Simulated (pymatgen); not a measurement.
# CsCrCl₃ seen with X-rays and with neutrons

CsCrCl₃ in the hexagonal space group P6₃mc, a = 7.256 Å and c = 6.224 Å. Both patterns were computed from this one structure by kinematic theory, for Cu Kα₁ radiation (1.5406 Å) and neutrons of 1.622 Å (nuclear scattering alone). The axis d doesn’t depend on the wavelength, so lines of the same planes stand at the same place.

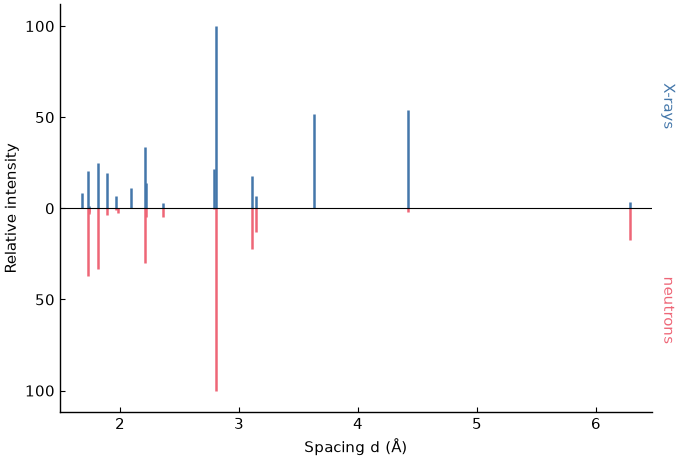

(201), at d = 2.805 Å, is the strongest line with both in the range shown. (101) goes from 54 % with X-rays to 2 % with neutrons. X-rays scatter from electrons, so Cs with 55 of them outweighs Cl with 17, and the atoms' scattering falls off towards small d. Neutrons scatter from nuclei, without such a fall-off, and with scattering lengths that have nothing to do with the number of electrons: 5.4 fm for Cs, 3.6 fm for Cr and 9.6 fm for Cl. The X-ray pattern was computed with the atoms at rest, the neutron pattern with B factors of 0.4 to 0.8 Å². Both patterns are scaled to their strongest line in the range shown; lines under about 0.5 % are missing.

Wall times of the underlying runs (pymatgen, CsCrCl3), all on 1 thread of Arm Neoverse V1, shared host:

| run | wall time |
| --- | --- |
| X-ray powder pattern | 1.5 s |
| neutron powder pattern | 1.5 s |
